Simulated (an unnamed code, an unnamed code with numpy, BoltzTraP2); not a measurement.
# Carriers in BAs, part 2 of 3

Wanted: the gap, valleys, effective masses and constant-relaxation-time transport of BAs.

unnamed code; DFT PBE, scalar-relativistic, plane waves, PAW.

So far, gap on the ground-state mesh (eV): step 2 (a first look on a coarse mesh) 1.28; step 3 (relaxing cell and atoms, k-mesh 10×10×10, smearing width 0.02 eV) 1.20. The relaxed cell has a = 4.809 Å (conventional setting).

## Step 6: Search between mesh points

An extremum need not lie on a mesh point. Small steps around each candidate give slope and curvature, and a Newton step moves towards the true extremum.

input.yaml

```yaml
crystal:
  lattice:
    - [0.0, 2.4046442926, 2.4046442926]
    - [2.4046442926, 0.0, 2.4046442926]
    - [2.4046442926, 2.4046442926, 0.0]
  atoms:
    - { symbol: B, position: [0.0, 0.0, 0.0] }
    - { symbol: As, position: [0.75, 0.75, 0.75] }
kpoints:
  mp_grid: { grid: [10, 10, 10] }
hamiltonian:
  xc: pbe
scf:
  occupations: { method: gaussian, width: 0.01 }
  n_extra_bands: 8
output:
  eigenvalues: true
  eigenstates:
    kpoints:
      - [0.0, 0.416666667, 0.416666667]
      - [0.0, 0.434708863, 0.434708863]
      - [0.018042196, 0.416666667, 0.434708863]
      - [0.018042196, 0.434708863, 0.416666667]
      - [0.012757759, 0.429424426, 0.442182185]
      - [-0.012757759, 0.429424426, 0.416666667]
      - [0.012757759, 0.442182185, 0.429424426]
      - [-0.012757759, 0.416666667, 0.429424426]
      - [0.025515518, 0.429424426, 0.429424426]
      - [0.0, 0.403908908, 0.429424426]
      - [0.0, 0.398624471, 0.398624471]
      - [-0.018042196, 0.416666667, 0.398624471]
      - [-0.018042196, 0.398624471, 0.416666667]
      - [-0.012757759, 0.403908908, 0.391151149]
      - [0.012757759, 0.403908908, 0.416666667]
      - [-0.012757759, 0.391151149, 0.403908908]
      - [0.012757759, 0.416666667, 0.403908908]
      - [-0.025515518, 0.403908908, 0.403908908]
      - [0.0, 0.429424426, 0.403908908]
checkpoint:
  read: start.run
  write: ck
  compress: false
  write_wavefunctions: false
  write_every: 100000
```

Command:

```console
dft run input.yaml --threads 2 --pin off --max-ram 5120MiB --backend cpu --events-out ev --progress --plain --runs-dir out
```

Numbers of over 12 decimals in the logs are rounded to 6 here.

The program printed:

```text
[...]
Crystal: 2 atoms, lattice volume = 27.809 Å³
Basis set: ecut = 420 eV, 537 PW (Γ)
Bands: 17, of which v1, the nominal top of the filled ones, is band 9 counted from 1 (8 counted from 0)
Symmetry: 24 space group operations
[...]
k-points: 47 of 1000 (time reversal used)
[...]
SCF iter   6: F=-5012.104991 eV  HF=-5012.104991 eV  |F-HF|=0.00e0  |Δ(HF+E_count)|=    0.00e0  Δρ=1.20e-10  dr2=3.09e-18  ethr=1.00e-12  ⟨swp⟩=1.0  Hψ=1786  notcnv=0
SCF 1 converged in 6 iterations: F = -5012.104991 eV  dr2 = 3.09e-18
[...]
SCF converged after 6 iterations
Free energy (F): -5012.104991 eV
[...]
Internal energy: -5012.104991 eV  (E = F + TS)
E sigma→0 (E₀):  -5012.104991 eV
Fermi energy:    11.408025 eV
[...]
--- Band table (eV; the first three rows and the last of 47) ---
  k-point 0: bands = [... 5 lower, -4.4148, 10.8059, 10.8059, 10.8059, 14.0618, 14.0618, 14.0618, 15.2243, ... 4 higher]
  k-point 1: bands = [... 5 lower, -4.2536, 9.4226, 10.5118, 10.5118, 14.1613, 14.4506, 14.4506, 16.1499, ... 4 higher]
  k-point 2: bands = [... 5 lower, -3.7785, 7.0923, 9.9493, 9.9493, 13.9136, 15.1582, 15.1582, 17.8232, ... 4 higher]
  k-point 46: bands = [... 5 lower, -0.2033, 2.7907, 5.5719, 5.8230, 15.3284, 15.6135, 18.5174, 18.6538, ... 4 higher]
```

Elapsed: 0.58 s, on 2 threads of AMD EPYC 9R45, shared host; peak memory 0.36 GiB; 0.99 s of CPU time.

## Step 7: Search between mesh points

input.yaml, the sections that differ from step 6:

```yaml
output:
  eigenvalues: true
  eigenstates:
    kpoints:
      - [0.0, 0.3989245, 0.3989245]
      - [0.0, 0.404938565, 0.404938565]
      - [0.006014065, 0.3989245, 0.404938565]
      - [0.006014065, 0.404938565, 0.3989245]
      - [0.004252586, 0.403177086, 0.407429673]
      - [-0.004252586, 0.403177086, 0.3989245]
      - [0.004252586, 0.407429673, 0.403177086]
      - [-0.004252586, 0.3989245, 0.403177086]
      - [0.008505173, 0.403177086, 0.403177086]
      - [0.0, 0.394671914, 0.403177086]
      - [0.0, 0.392910435, 0.392910435]
      - [-0.006014065, 0.3989245, 0.392910435]
      - [-0.006014065, 0.392910435, 0.3989245]
      - [-0.004252586, 0.394671914, 0.390419327]
      - [0.004252586, 0.394671914, 0.3989245]
      - [-0.004252586, 0.390419327, 0.394671914]
      - [0.004252586, 0.3989245, 0.394671914]
      - [-0.008505173, 0.394671914, 0.394671914]
      - [0.0, 0.403177086, 0.394671914]
# crystal, kpoints, hamiltonian, scf, checkpoint: as in step 6
```

The program printed:

```text
[...]
Crystal: 2 atoms, lattice volume = 27.809 Å³
Basis set: ecut = 420 eV, 537 PW (Γ)
Bands: 17, of which v1, the nominal top of the filled ones, is band 9 counted from 1 (8 counted from 0)
Symmetry: 24 space group operations
[...]
k-points: 47 of 1000 (time reversal used)
[...]
--- Band table (eV; the first three rows and the last of 47) ---
  k-point 0: bands = [... 5 lower, -4.4148, 10.8059, 10.8059, 10.8059, 14.0618, 14.0618, 14.0618, 15.2243, ... 4 higher]
  k-point 1: bands = [... 5 lower, -4.2536, 9.4226, 10.5118, 10.5118, 14.1613, 14.4506, 14.4506, 16.1499, ... 4 higher]
  k-point 2: bands = [... 5 lower, -3.7785, 7.0923, 9.9493, 9.9493, 13.9136, 15.1582, 15.1582, 17.8232, ... 4 higher]
  k-point 46: bands = [... 5 lower, -0.2033, 2.7907, 5.5719, 5.8230, 15.3284, 15.6135, 18.5174, 18.6538, ... 4 higher]
[key lines of the parts left out:]
SCF converged after 6 iterations
Free energy (F): -5012.104991 eV
Fermi energy:    11.408025 eV
```

The job ended after 0.54 s (2 threads; peak memory 0.35 GiB; 0.94 s of CPU time).

## Step 8: Effective masses

Central differences along 13 directions give the curvature at each extremum. Two step lengths are used, which the caption names.

input.yaml, the sections that differ from step 7:

```yaml
output:
  eigenvalues: true
  eigenstates:
    kpoints:
      - [0.0, 0.397960104, 0.397960104]
      - [0.0, 0.401021792, 0.401021792]
      - [0.003061688, 0.397960104, 0.401021792]
      - [0.003061688, 0.401021792, 0.397960104]
      - [0.00216494, 0.400125044, 0.402289985]
      - [-0.00216494, 0.400125044, 0.397960104]
      - [0.00216494, 0.402289985, 0.400125044]
      - [-0.00216494, 0.397960104, 0.400125044]
      [... 98 more points cut here ...]
# crystal, kpoints, hamiltonian, scf, checkpoint: as in step 7
```

The program printed:

```text
[...]
Crystal: 2 atoms, lattice volume = 27.809 Å³
Basis set: ecut = 420 eV, 537 PW (Γ)
Bands: 17, of which v1, the nominal top of the filled ones, is band 9 counted from 1 (8 counted from 0)
Symmetry: 24 space group operations
[...]
k-points: 47 of 1000 (time reversal used)
[...]
SCF iter   6: F=-5012.104991 eV  HF=-5012.104991 eV  |F-HF|=0.00e0  |Δ(HF+E_count)|=    0.00e0  Δρ=1.20e-10  dr2=3.09e-18  ethr=1.00e-12  ⟨swp⟩=1.0  Hψ=1786  notcnv=0
SCF 1 converged in 6 iterations: F = -5012.104991 eV  dr2 = 3.09e-18
[...]
SCF converged after 6 iterations
Free energy (F): -5012.104991 eV
[...]
Internal energy: -5012.104991 eV  (E = F + TS)
E sigma→0 (E₀):  -5012.104991 eV
Fermi energy:    11.408025 eV
[...]
--- Band table (eV; the first three rows and the last of 47) ---
  k-point 0: bands = [... 5 lower, -4.4148, 10.8059, 10.8059, 10.8059, 14.0618, 14.0618, 14.0618, 15.2243, ... 4 higher]
  k-point 1: bands = [... 5 lower, -4.2536, 9.4226, 10.5118, 10.5118, 14.1613, 14.4506, 14.4506, 16.1499, ... 4 higher]
  k-point 2: bands = [... 5 lower, -3.7785, 7.0923, 9.9493, 9.9493, 13.9136, 15.1582, 15.1582, 17.8232, ... 4 higher]
  k-point 46: bands = [... 5 lower, -0.2033, 2.7907, 5.5719, 5.8230, 15.3284, 15.6135, 18.5174, 18.6538, ... 4 higher]
```

The job ended after 0.83 s (2 threads; peak memory 0.35 GiB).

Numbers from this step:

```
gap                             : 1.204 eV
least direct gap at the extrema : 3.256 eV
```

Principal masses from central differences at 0.008 and 0.03 1/Å; none where several bands meet, where no mass tensor could be fitted or where the gap at the point is too small for a parabola. Band extrema:

```csv
band,point,k1,k2,k3,valleys in the zone,degeneracy,E - E_VBM (eV),direct gap there (eV),m1 (m_e),m2 (m_e),m3 (m_e),DOS mass of one valley (m_e),conductivity mass (m_e),non-parabolicity (1/eV)
conduction,Γ-X 0.80,0,0.398,0.398,6,1,1.204,4.965,0.216,0.216,1.09,0.371,0.295,-
valence,Γ,0,0,0,1,3,0,3.256,-,-,-,-,-,-
```

Cartesian directions of the cell. Directional masses, by row:

```csv
band,point,branch from the edge,offset from the edge (eV),m along 100 (m_e),m along 010 (m_e),m along 001 (m_e),m along 110 (m_e),m along 101 (m_e),m along 011 (m_e),m along 111 (m_e)
conduction,Γ-X 0.80,1,0,1.1,0.216,0.216,0.36,0.36,0.216,0.295
valence,Γ,1,0,0.237,0.237,0.237,1.89,1.89,1.89,0.569
valence,Γ,2,0,0.237,0.237,0.237,0.237,0.237,0.237,0.569
valence,Γ,3,0,0.213,0.213,0.213,0.119,0.119,0.119,0.104
```

The band alignment (eV, zero at the valence-band maximum):

```csv
,energy (eV)
conduction Γ-X 0.80,1.20
valence Γ,0.00
valence Γ,0.00
valence Γ,0.00
```

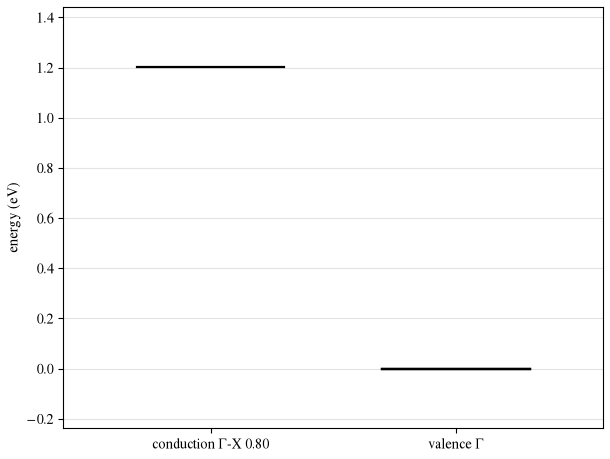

Band alignment.

The refined gap is 1.204 eV, within a few meV of the value on the ground-state mesh. The valence top is threefold here, which spin–orbit coupling would split.

## Step 9: Boltzmann transport at constant relaxation time

The bands are interpolated by star functions and summed on a fine mesh. With rigid bands and one relaxation time τ, the Seebeck coefficient is free of τ and the conductivities scale with it.

This step: DFT PBE, scalar-relativistic, plane waves, PAW (unnamed code with numpy post-processing).

This step gave:

```
hole density-of-states mass at 300 K     : 0.837 m_e, all valleys
electron density-of-states mass at 300 K : 1.19 m_e, all valleys; rough where light
gap used                                 : 1.204 eV
```

Rigid bands, constant relaxation time; rows that the mesh does not resolve are left out; x, y and z agree. Transport, by row, the first 40 of 48 rows:

```csv
T (K),"doping (cm^-3, + holes)",mu - E_VBM (eV),S x (uV/K),sigma/tau x (1/(Ω m s)),kappa_e/tau x (W/(m K s)),S² sigma/tau x (W/(m K² s)),"R_H, B along z (cm³/C)",Lorenz number (1e-8 V²/K²),conductivity mass (m_e),minority/majority carriers,mean S with tau ~ 1/DOS (uV/K)
300,-1.00e21,1.469,-41.5,7.62e19,5.51e14,1.31e11,-0.00472,2.41,0.37,4.00e-27,-13.2
300,-3.00e20,1.327,-81.5,2.55e19,1.68e14,1.69e11,-0.0177,2.2,0.332,3.30e-24,-52.2
300,-1.00e20,1.257,-146.3,8.78e18,5.28e13,1.88e11,-0.054,2,0.321,1.50e-22,-109.8
300,-3.00e19,1.209,-237.7,2.66e18,1.50e13,1.51e11,-0.18,1.87,0.317,3.10e-21,-197.5
300,-1.00e19,1.176,-328.8,8.91e17,4.87e12,9.63e10,-0.542,1.82,0.316,3.40e-20,-287.3
300,-3.00e18,1.143,-431.4,2.67e17,1.45e12,4.98e10,-1.81,1.8,0.316,4.00e-19,-389.4
300,-1.00e18,1.114,-525.7,8.92e16,4.81e11,2.46e10,-5.41,1.8,0.316,3.70e-18,-483.5
300,-1.00e17,1.054,-724,8.92e15,4.81e10,4.67e9,-54.1,1.8,0.316,3.70e-16,-681.7
300,1.00e17,0.1359,700.1,9.97e15,6.12e10,4.89e9,56.4,2.05,0.283,3.70e-16,611
300,1.00e18,0.076,502.3,9.98e16,6.12e11,2.52e10,5.63,2.04,0.282,3.60e-18,413.4
300,3.00e18,0.0468,408.8,3.00e17,1.83e12,5.01e10,1.87,2.03,0.282,3.90e-19,320.6
300,1.00e19,0.013,308.9,1.00e18,6.04e12,9.58e10,0.553,2,0.281,3.20e-20,223.6
300,3.00e19,-0.022,223,3.03e18,1.75e13,1.51e11,0.179,1.93,0.279,2.70e-21,149.7
300,1.00e20,-0.072,134.8,1.00e19,5.68e13,1.82e11,0.0506,1.89,0.282,1.20e-22,99.1
300,3.00e20,-0.1511,65.5,2.84e19,1.86e14,1.22e11,0.0158,2.18,0.298,1.90e-24,47
300,1.00e21,-0.3321,31.1,8.29e19,5.88e14,8.01e10,0.0047,2.36,0.34,5.10e-28,15.5
600,-1.00e21,1.457,-82.8,7.51e19,1.04e15,5.15e11,-0.00461,2.3,0.375,3.90e-14,-40.2
600,-3.00e20,1.308,-145.9,2.46e19,3.04e14,5.23e11,-0.0172,2.07,0.344,2.30e-12,-99.6
600,-1.00e20,1.22,-226.2,8.42e18,9.76e13,4.31e11,-0.0526,1.93,0.335,3.80e-11,-178
600,-3.00e19,1.147,-324.7,2.55e18,2.87e13,2.69e11,-0.177,1.87,0.331,5.30e-10,-275.5
600,-1.00e19,1.086,-417.8,8.53e17,9.49e12,1.49e11,-0.53,1.85,0.33,5.10e-9,-368.3
600,-3.00e18,1.023,-521,2.56e17,2.84e12,6.95e10,-1.77,1.85,0.33,5.70e-8,-471.3
600,-1.00e18,0.9659,-615.5,8.54e16,9.46e11,3.24e10,-5.31,1.85,0.33,5.20e-7,-565.8
600,-1.00e17,0.8467,-813.7,8.54e15,9.64e10,5.66e9,-53.1,1.88,0.33,5.20e-5,-764
600,1.00e17,0.3368,790,9.69e15,1.01e11,6.05e9,50.9,1.74,0.291,5.20e-5,729.8
600,1.00e18,0.2176,591.8,9.69e16,9.95e11,3.39e10,5.09,1.71,0.291,5.20e-7,531.8
600,3.00e18,0.1604,497.3,2.91e17,2.99e12,7.19e10,1.7,1.71,0.291,5.70e-8,437.8
600,1.00e19,0.0966,394.2,9.68e17,9.96e12,1.50e11,0.507,1.71,0.291,5.00e-9,336.4
600,3.00e19,0.0356,301.2,2.90e18,3.00e13,2.63e11,0.168,1.73,0.292,5.10e-10,247.8
600,1.00e20,-0.041,202.4,9.53e18,1.02e14,3.90e11,0.0492,1.79,0.296,3.50e-11,160.3
600,3.00e20,-0.1378,120.8,2.74e19,3.27e14,4.00e11,0.0158,1.98,0.308,1.80e-12,88.5
600,1.00e21,-0.3251,60.8,8.17e19,1.12e15,3.02e11,0.0047,2.28,0.345,1.40e-14,33.6
900,-1.00e21,1.438,-119.7,7.38e19,1.47e15,1.06e12,-0.00448,2.21,0.382,1.20e-9,-69
900,-3.00e20,1.273,-195.7,2.36e19,4.35e14,9.04e11,-0.0164,2.05,0.358,3.30e-8,-139.7
900,-1.00e20,1.165,-281,8.05e18,1.42e14,6.36e11,-0.0506,1.97,0.35,4.10e-7,-224.2
900,-3.00e19,1.062,-381.4,2.44e18,4.24e13,3.54e11,-0.17,1.93,0.347,5.10e-6,-324.3
900,-1.00e19,0.9746,-475,8.14e17,1.42e13,1.84e11,-0.511,1.94,0.346,4.70e-5,-417.7
900,-3.00e18,0.8804,-577.4,2.45e17,4.64e12,8.15e10,-1.7,2.11,0.346,5.30e-4,-519.8
900,-1.00e18,0.7953,-663.2,8.23e16,2.66e12,3.62e10,-5,3.59,0.344,0.0047,-602.8
900,-1.00e17,0.6397,-439.8,1.43e16,7.38e12,2.76e9,-15.2,57.4,-,0.26,-295.3
```

Mean of the diagonal. Table of Seebeck coefficient by p-type doping:

```csv
p-type doping (cm^-3),300 K (μV/K),600 K (μV/K),900 K (μV/K)
1.0e17,700,790,482
1.0e18,502,592,633
3.0e18,409,497,546
1.0e19,309,394,443
3.0e19,223,301,349
1.0e20,135,202,248
3.0e20,65.5,121,163
1.0e21,31.1,60.8,88.6
```

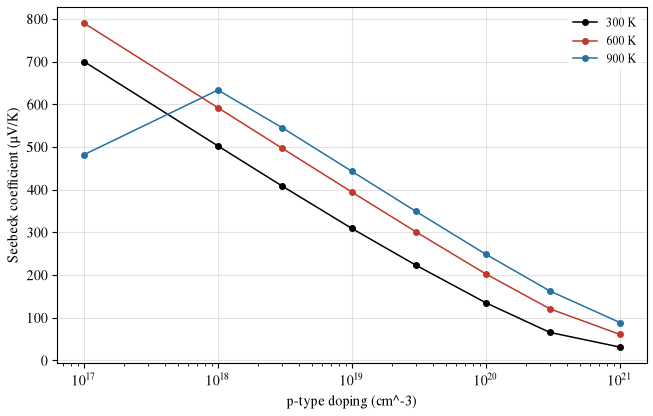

Seebeck coefficient against p-type doping.

Table of density of states by energy, zero at the valence-band maximum; read off at these points:

```csv
energy (eV),density of states (states/eV/cell)
-1.40,0.528
-1.20,0.392
-1.00,0.346
-0.80,0.244
-0.60,0.185
-0.40,0.122
-0.20,0.091
0.00,0.004
0.20,0
0.40,0
0.60,0
0.80,0
1.00,0
1.20,0
1.40,0.130
1.60,0.28
1.80,0.347
2.00,0.38
2.20,0.52
2.40,0.589
2.52,0.7
2.60,0.743
2.66,0.82
```

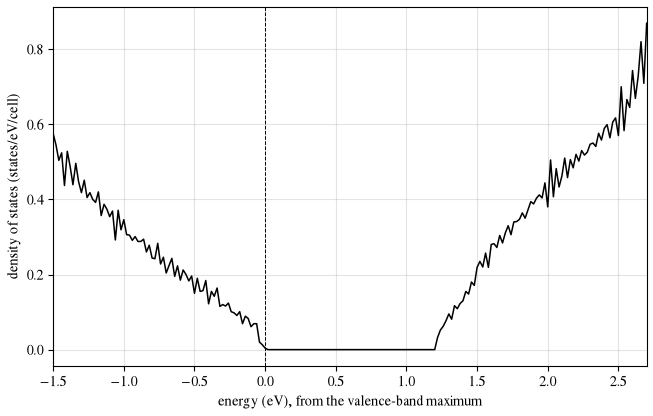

Density of states, plotted against energy.

The hot, lightly doped rows show conduction by both carriers. Its onset is set by the gap, which a semilocal level does not get right.

Settings: bands on 24×24×24 points, 2526 star functions (5 a point), sums on 120×120×120; no shift of the gap.

The thermal density-of-states mass of electrons, 1.2 mₑ, agrees with 1.2 mₑ from the curvature and the valley count.

(Continued in part 3 of 3.)

[Launcher and loader lines and one remark on files are left out of these logs.]

[Logs are printed without paths, hosts, clocks, repeated set-up lines and the standing remarks that a program may print on its own settings, such as how far it seeks lower states.]

[Hosts, paths, dates, database ids (printed as entryN), source tags and the programs' standing remarks are cut or masked in the printed files.]
